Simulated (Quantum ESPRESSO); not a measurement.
# Infrared spectrum of CsH from first principles

CsH, cubic, space group Fm3̄m (No. 225); a = 6.094 Å. The modes were computed with LDA in Quantum ESPRESSO (a plane-wave cutoff of 1102 eV and 8 × 8 × 8 k-points), at the computed lattice constants. Each line is drawn with a width of 6 cm⁻¹, chosen for the plot; the lines are those of transverse modes, and the longitudinal ones of polar modes lie higher.

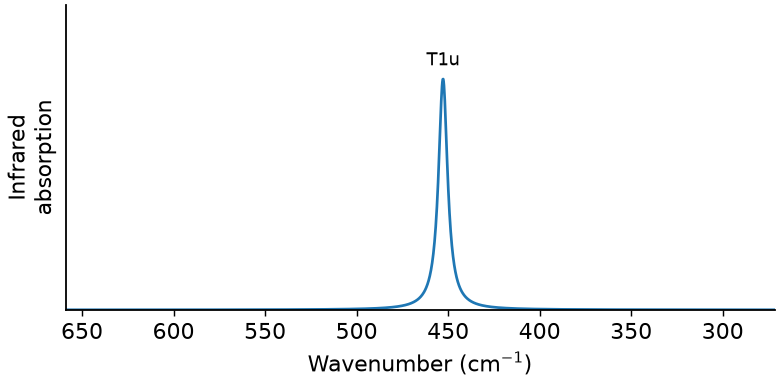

With two atoms in the primitive cell there are 3 optical modes. The two transverse ones lie at 452.8 cm⁻¹; the longitudinal one is lifted by its electric field.

Wall times in the study that this comes from, which may hold more runs than are used here (LDA, CsH, 2 atoms, k-mesh 8×8×8, cutoff 81 Ry), on shared hosts:

| program | run | hardware | wall time |
| --- | --- | --- | --- |
| Quantum ESPRESSO's pw.x | SCF | 4 MPI ranks of Arm Neoverse V1 | 8.7 s |
| Quantum ESPRESSO's ph.x | phonons by linear response | 4 MPI ranks of Arm Neoverse V1 | 98 s |
| Quantum ESPRESSO's dynmat.x | zone-centre modes, IR and Raman | 1 thread of Arm Neoverse V1 | 0.46 s |

Each time is that of one step. Some steps read the files of earlier runs, which need not all be listed here.

[This study's Quantum ESPRESSO runs used version 7.5.]
